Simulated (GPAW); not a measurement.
# NaCl: which peaks come from the k-mesh?

NaCl (space group Fm3̄m, No. 225), with a = 5.620 Å. Two runs with PBE in GPAW differ in the mesh of k-points. The plot shows ε₂, with Lorentzian lines of 0.30 eV full width. The finer run also keeps more bands (43 against 31), which lie too high to show in the plot.

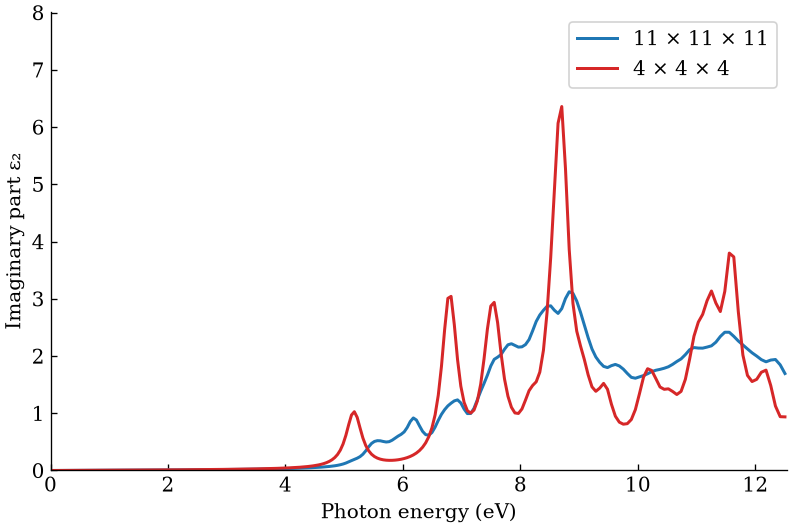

The two curves differ by up to 56 % of the tallest peak. The coarse mesh has peaks at 5.2, 6.8, 7.5 and 8.7 eV where the fine one gives less than two thirds of the height. With few points each transition shows as a line of its own, so such peaks belong largely to the sampling, not to the crystal.

Unless a measurement is named, the values are calculated.

Measured cost of this study's runs, whether or not they are used above (GPAW, PBE, NaCl, 2 atoms, cutoff 500 eV), all on 1 thread of Arm Neoverse V2, shared host:

| run | k-mesh | local-field cutoff | wall time |
| --- | --- | --- | --- |
| SCF | 7×7×7 | – | 5 s |
| states at fixed density | 11×11×11 | – | 68 s |
| dielectric function | 11×11×11 | 60 eV | 11 s |
| states at fixed density | 4×4×4 | – | 7.1 s |
| dielectric function | 4×4×4 | 60 eV | 2.7 s |

Each time is that of one step. Some steps read the files of earlier runs, which need not all be listed here.
